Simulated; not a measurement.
# CH5FMoN2O: a spread of methods and bases

Aim: run CH5FMoN2O under a spread of inputs, and see what each costs and gives.

The runs use an electronic-structure code, Gaussian basis; the settings change from run to run.

## Step 1: The geometry

The geometry comes from an earlier relaxation with PBE0-D4 in a triple-zeta def2 set; it is a stationary point, not always the lowest conformer. Mo takes a core potential in def2 sets; no spin-orbit term is included.

SMILES `C[O][Mo](=[NH])(=[NH])[F]`, 11 atoms, charge 0, spin multiplicity 1.

Atoms are counted from 1 here; the program's logs count them from 0.

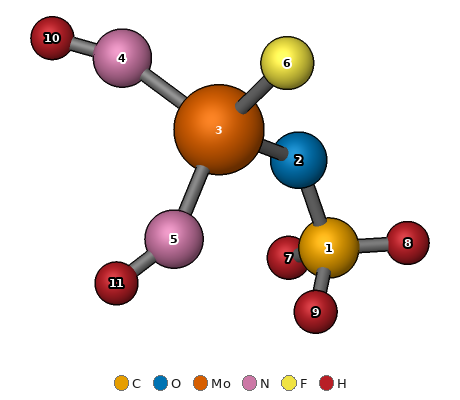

The geometry (carbon amber, oxygen blue, molybdenum orange, nitrogen pink, fluorine yellow, hydrogen red); atoms are numbered from 1 in the order of the file.

Coordinates:

```xyz
11

C     0.6006   -1.8736    0.2147
O     0.9776   -0.5284    0.0818
Mo    0.0819    1.0981    0.1920
N     0.2362    1.9136   -1.3141
N    -1.5818    0.7567    0.4934
F     0.7397    2.1871    1.5589
H     0.5589   -2.3443   -0.7721
H     1.3520   -2.3905    0.8179
H    -0.3754   -1.9683    0.7005
H    -0.0365    2.3362   -2.1891
H    -2.5531    0.8134    0.2162
```

## Step 2: wB97M-V/STO-3G

Options: relativity set to scalar.

File in.yaml:

```yaml
crystal:
  periodic: [false, false, false]
  atoms:
    - {symbol: C, position_ang: [0.600597, -1.873615, 0.214735]}
    - {symbol: O, position_ang: [0.977593, -0.528355, 0.081770]}
    - {symbol: Mo, position_ang: [0.081906, 1.098126, 0.191955]}
    - {symbol: N, position_ang: [0.236201, 1.913582, -1.314105]}
    - {symbol: N, position_ang: [-1.581763, 0.756666, 0.493370]}
    - {symbol: F, position_ang: [0.739695, 2.187101, 1.558947]}
    - {symbol: H, position_ang: [0.558870, -2.344292, -0.772132]}
    - {symbol: H, position_ang: [1.351953, -2.390464, 0.817897]}
    - {symbol: H, position_ang: [-0.375437, -1.968315, 0.700480]}
    - {symbol: H, position_ang: [-0.036515, 2.336192, -2.189122]}
    - {symbol: H, position_ang: [-2.553090, 0.813353, 0.216195]}
basis:
  gaussian: {orbitals: STO-3G}
hamiltonian: {xc: {name: wB97M-V}, pseudopotentials: {relativity: scalar}}
```

Launch:

```bash
> dft run in.yaml --threads 4 --pin off --events-out ev --progress --plain --max-ram 11315MiB
```

The log of the run, shortened:

```text
Functional definition: wB97M-V
  name "wB97M-V"
  cite "Mardirossian & Head-Gordon, J. Chem. Phys. 144, 214110 (2016) doi:10.1063/1.4952647"
  cite "Becke, J. Chem. Phys. 107, 8554 (1997) doi:10.1063/1.475007"
  cite "Vydrov & Van Voorhis, J. Chem. Phys. 133, 244103 (2010) doi:10.1063/1.3521275"
  # Of w^i u^j: cxij and so on, Table III.
[...]
  gx(w, u) = 1 - cx + cx01*u + cx10*w
  gss(w, u) = css00 + css04*u^4 + css10*w + css20*w^2 + css43*w^4*u^3
  gos(w, u) = cos00 + cos10*w + (cos20 + cos21*u)*w^2 + (cos60 + cos61*u)*w^6
[...]
      + integral(e_c_pw_mod_opposite_spin*gos(b97_w_opposite, b97_u_opposite)) + vv10(b, c)
760 factors; integrals over basis functions are off by at most 5.9e-4 eV
195 factors; integrals over basis functions are off by at most 1.2e-6 eV
[...]
mean field -117313.75770482 eV, -4311.2010775311 hartree, gradient 9.0e-5 eV, S^2 0.000000; 0 other end points of the search recorded, 0 dependent functions left out
reference -117313.75773706 eV, -4311.2010787158 hartree; 42, 42 occupied and 15, 15 virtual orbitals, 760 factors
Total energy: -117313.75773706 eV, -4311.2010787158 hartree
Relativity: scalar
```

Wall time 4.5 s (4 threads of Arm Neoverse V1, shared host); peak memory 0.27 GiB.

## Step 3: rPW86-PBE/def2-SVP

in.yaml, as its differences from that of step 2:

```diff
@@ -15,3 +15,4 @@
 basis:
-  gaussian: {orbitals: STO-3G}
-hamiltonian: {xc: {name: wB97M-V}, pseudopotentials: {relativity: scalar}}
+  gaussian: {orbitals: def2-SVP}
+hamiltonian: {xc: {name: rPW86-PBE}}
+output: {forces: true}
```

The command is unchanged.

The log of the run, shortened:

```text
Functional definition: rPW86-PBE
  name "rPW86-PBE"
  cite "Murray, Lee & Langreth, J. Chem. Theory Comput. 5, 2754 (2009) doi:10.1021/ct900365q"
  cite "Perdew, Burke & Ernzerhof, Phys. Rev. Lett. 77, 3865 (1996) doi:10.1103/PhysRevLett.77.3865"
  parent pbe
[...]
1386 factors; their error is unknown
[...]
mean field -10734.96163498 eV, -394.5025636673 hartree, gradient 4.5e-5 eV, S^2 0.000000; 0 other end points of the search recorded, 0 dependent functions left out
[...]
reference -10734.96179420 eV, -394.5025695183 hartree; 28, 28 occupied and 98, 98 virtual orbitals, 1386 factors
Total energy: -10734.96179420 eV, -394.5025695183 hartree
Atom 0 at     0.600597    -1.873615     0.214735 Å, force     0.079345    -0.011727    -0.028101 eV/Å
Atom 1 at     0.977593    -0.528355     0.081770 Å, force     0.533041    -0.264034    -0.089018 eV/Å
Atom 2 at     0.081906     1.098126     0.191955 Å, force     0.745405     0.025112     0.667830 eV/Å
Atom 3 at     0.236201     1.913582    -1.314105 Å, force     0.221700     0.503786    -0.866065 eV/Å
Atom 4 at    -1.581763     0.756666     0.493370 Å, force    -0.918662    -0.304115     0.373113 eV/Å
Atom 5 at     0.739695     2.187101     1.558947 Å, force     0.269506     0.476305     0.578187 eV/Å
Atom 6 at     0.558870    -2.344292    -0.772132 Å, force    -0.027232    -0.299394    -0.447398 eV/Å
Atom 7 at     1.351953    -2.390464     0.817897 Å, force     0.328303    -0.311894     0.277379 eV/Å
Atom 8 at    -0.375437    -1.968315     0.700480 Å, force    -0.465975    -0.106720     0.234854 eV/Å
Atom 9 at    -0.036515     2.336192    -2.189122 Å, force    -0.114950     0.283057    -0.578670 eV/Å
Atom 10 at    -2.553090     0.813353     0.216195 Å, force    -0.650481     0.009624    -0.122112 eV/Å
Dipole moment:    -0.380841    -0.389892    -0.360005 e Å
```

It took 4.3 s on 4 threads of Arm Neoverse V1, shared host.

Largest force 1.037 eV/Å, dipole 3.14 D.

## Step 4: RPBE/cc-pVTZ-DK

This run has atoms shaken by 0.08 Å, finite nuclei, high accuracy.

File in.yaml:

```yaml
crystal:
  periodic: [false, false, false]
  atoms:
    - {symbol: C, position_ang: [0.722782, -1.758611, 0.185899]}
    - {symbol: O, position_ang: [1.002300, -0.487115, -0.002954]}
    - {symbol: Mo, position_ang: [0.038217, 1.188977, 0.304631]}
    - {symbol: N, position_ang: [0.324724, 2.007600, -1.235529]}
    - {symbol: N, position_ang: [-1.580686, 0.723249, 0.396116]}
    - {symbol: F, position_ang: [0.763285, 2.203435, 1.575975]}
    - {symbol: H, position_ang: [0.646578, -2.322906, -0.758999]}
    - {symbol: H, position_ang: [1.394804, -2.471247, 0.691027]}
    - {symbol: H, position_ang: [-0.340382, -1.887472, 0.609216]}
    - {symbol: H, position_ang: [-0.015323, 2.385964, -2.265381]}
    - {symbol: H, position_ang: [-2.586662, 0.673686, 0.029077]}
basis:
  gaussian: {orbitals: cc-pVTZ-DK, nuclear_model: gaussian}
hamiltonian: {xc: {name: RPBE}}
accuracy: high
output: {forces: true}
```

Same command.

The log of the run, shortened:

```text
Functional definition: RPBE
  name "RPBE"
  cite "Hammer, Hansen & Nørskov, Phys. Rev. B 59, 7413 (1999) doi:10.1103/PhysRevB.59.7413"
  cite "Perdew, Burke & Ernzerhof, Phys. Rev. Lett. 77, 3865 (1996) doi:10.1103/PhysRevLett.77.3865"
[...]
5268 factors; integrals over basis functions are off by at most 1.7e-8 eV
[...]
mean field -119032.71421232 eV, -4374.3715640310 hartree, gradient 1.9e-8 eV, S^2 0.000000; 0 other end points of the search recorded, 0 dependent functions left out
[...]
reference -119032.71421955 eV, -4374.3715642968 hartree; 42, 42 occupied and 255, 255 virtual orbitals, 5268 factors
Total energy: -119032.71421955 eV, -4374.3715642968 hartree
Relativity: scalar
Atom 0 at     0.722782    -1.758611     0.185899 Å, force    -3.306662    -4.128200    -0.035558 eV/Å
Atom 1 at     1.002300    -0.487115    -0.002954 Å, force     1.299696     4.005994     0.295466 eV/Å
Atom 2 at     0.038217     1.188977     0.304631 Å, force     2.772040    -2.625660    -4.858882 eV/Å
Atom 3 at     0.324724     2.007600    -1.235529 Å, force    -1.152697     1.329808    -2.676352 eV/Å
Atom 4 at    -1.580686     0.723249     0.396116 Å, force    -4.895379    -0.377166     0.035929 eV/Å
Atom 5 at     0.763285     2.203435     1.575975 Å, force     1.083395     2.186687     3.084010 eV/Å
Atom 6 at     0.646578    -2.322906    -0.758999 Å, force    -0.101712     0.190279    -0.756870 eV/Å
Atom 7 at     1.394804    -2.471247     0.691027 Å, force     0.601103     0.849546     0.928254 eV/Å
Atom 8 at    -0.340382    -1.887472     0.609216 Å, force     1.100222    -0.172304     0.037828 eV/Å
Atom 9 at    -0.015323     2.385964    -2.265381 Å, force     0.940808    -1.246157     3.266876 eV/Å
Atom 10 at    -2.586662     0.673686     0.029077 Å, force     1.659186    -0.012824     0.679299 eV/Å
Dipole moment:    -0.452976    -0.145843    -0.218177 e Å
```

Wall time 46 s (4 threads of Arm Neoverse V1, shared host); peak memory 2.6 GiB.

Largest force 6.180 eV/Å, dipole 2.51 D.

## Step 5: RPBE/STO-3G

This run has D4 dispersion.

File in.yaml:

```yaml
crystal:
  periodic: [false, false, false]
  atoms:
    - {symbol: C, position_ang: [0.600597, -1.873615, 0.214735]}
    - {symbol: O, position_ang: [0.977593, -0.528355, 0.081770]}
    - {symbol: Mo, position_ang: [0.081906, 1.098126, 0.191955]}
    - {symbol: N, position_ang: [0.236201, 1.913582, -1.314105]}
    - {symbol: N, position_ang: [-1.581763, 0.756666, 0.493370]}
    - {symbol: F, position_ang: [0.739695, 2.187101, 1.558947]}
    - {symbol: H, position_ang: [0.558870, -2.344292, -0.772132]}
    - {symbol: H, position_ang: [1.351953, -2.390464, 0.817897]}
    - {symbol: H, position_ang: [-0.375437, -1.968315, 0.700480]}
    - {symbol: H, position_ang: [-0.036515, 2.336192, -2.189122]}
    - {symbol: H, position_ang: [-2.553090, 0.813353, 0.216195]}
basis:
  gaussian: {orbitals: STO-3G}
hamiltonian: {xc: {name: RPBE}, dispersion: d4}
output: {forces: true}
```

Same command.

The log of the run, shortened:

```text
Functional definition: RPBE
  name "RPBE"
  cite "Hammer, Hansen & Nørskov, Phys. Rev. B 59, 7413 (1999) doi:10.1103/PhysRevB.59.7413"
  cite "Perdew, Burke & Ernzerhof, Phys. Rev. Lett. 77, 3865 (1996) doi:10.1103/PhysRevLett.77.3865"
[...]
760 factors; integrals over basis functions are off by at most 5.8e-4 eV
[...]
mean field -115895.48178578 eV, -4259.0803988484 hartree, gradient 2.1e-5 eV, S^2 0.000000; 0 other end points of the search recorded, 0 dependent functions left out
[...]
reference -115895.48181450 eV, -4259.0803999037 hartree; 42, 42 occupied and 15, 15 virtual orbitals, 760 factors
Total energy: -115896.39048939 eV, -4259.1137930903 hartree
Atom 0 at     0.600597    -1.873615     0.214735 Å, force    -0.526705    -0.394149     0.124966 eV/Å
Atom 1 at     0.977593    -0.528355     0.081770 Å, force     0.857118     3.116587    -0.256203 eV/Å
Atom 2 at     0.081906     1.098126     0.191955 Å, force     0.540731     0.190351     1.285453 eV/Å
Atom 3 at     0.236201     1.913582    -1.314105 Å, force     0.778728    -1.213678     2.665786 eV/Å
Atom 4 at    -1.581763     0.756666     0.493370 Å, force     2.944733     0.186973     0.754740 eV/Å
Atom 5 at     0.739695     2.187101     1.558947 Å, force    -0.785859    -1.242271    -1.608896 eV/Å
Atom 6 at     0.558870    -2.344292    -0.772132 Å, force    -0.123820    -0.713507    -0.908442 eV/Å
Atom 7 at     1.351953    -2.390464     0.817897 Å, force     0.662780    -0.714424     0.594726 eV/Å
Atom 8 at    -0.375437    -1.968315     0.700480 Å, force    -0.961333    -0.437727     0.450065 eV/Å
Atom 9 at    -0.036515     2.336192    -2.189122 Å, force    -0.695395     1.155396    -2.405323 eV/Å
Atom 10 at    -2.553090     0.813353     0.216195 Å, force    -2.690978     0.066448    -0.696871 eV/Å
Dipole moment:    -0.165182    -0.206691    -0.090074 e Å
```

Run time: 1.2 s. Hardware: 4 threads of Arm Neoverse V1, shared host.

Largest force 3.242 eV/Å, dipole 1.34 D.

## Step 6: RPA/cc-pVTZ-DK

in.yaml, as its differences from that of step 5:

```diff
@@ -15,4 +15,4 @@
 basis:
-  gaussian: {orbitals: STO-3G}
-hamiltonian: {xc: {name: RPBE}, dispersion: d4}
-output: {forces: true}
+  gaussian: {orbitals: cc-pVTZ-DK}
+hamiltonian: {xc: {name: HF}}
+correlation: {method: rpa}
```

The command is unchanged.

The log of the run:

```text
Functional definition: HF
  name "HF"
  cite "Fock, Z. Phys. 61, 126 (1930) doi:10.1007/BF01340294"
  parent pbe
  exchange = exact_x
  correlation = 0
1859 factors; integrals over basis functions are off by at most 1.1e-3 eV
mean field evaluation 1: about -118915.5621 eV, gradient 7.8e1 eV
mean field evaluation 2: about -118915.6526 eV, gradient 7.8e1 eV
mean field evaluation 4: about -118925.8391 eV, gradient 1.3e1 eV
mean field evaluation 8: about -118926.1661 eV, gradient 1.2e0 eV
mean field evaluation 16: about -118926.1715 eV, gradient 3.3e-6 eV
mean field -118926.17148989 eV, -4370.4561911990 hartree, gradient 3.3e-6 eV, S^2 0.000000; 0 other end points of the search recorded, 0 dependent functions left out; unrestricted orbitals would lower it
19 core orbitals not correlated: weight in the atoms' cores, before any rotation towards them, 1.000 or more for the frozen orbitals, at most 0.000 for the correlated occupied ones
reference -118926.17148989 eV, -4370.4561911990 hartree; 23, 23 occupied and 255, 255 virtual orbitals, 1859 factors
Total energy: -118975.70886934 eV, -4372.2766563163 hartree
Relativity: scalar
```

Wall time 16 s (4 threads of Arm Neoverse V1, shared host); peak memory 1 GiB.

(Continued in part 2 of 2.)
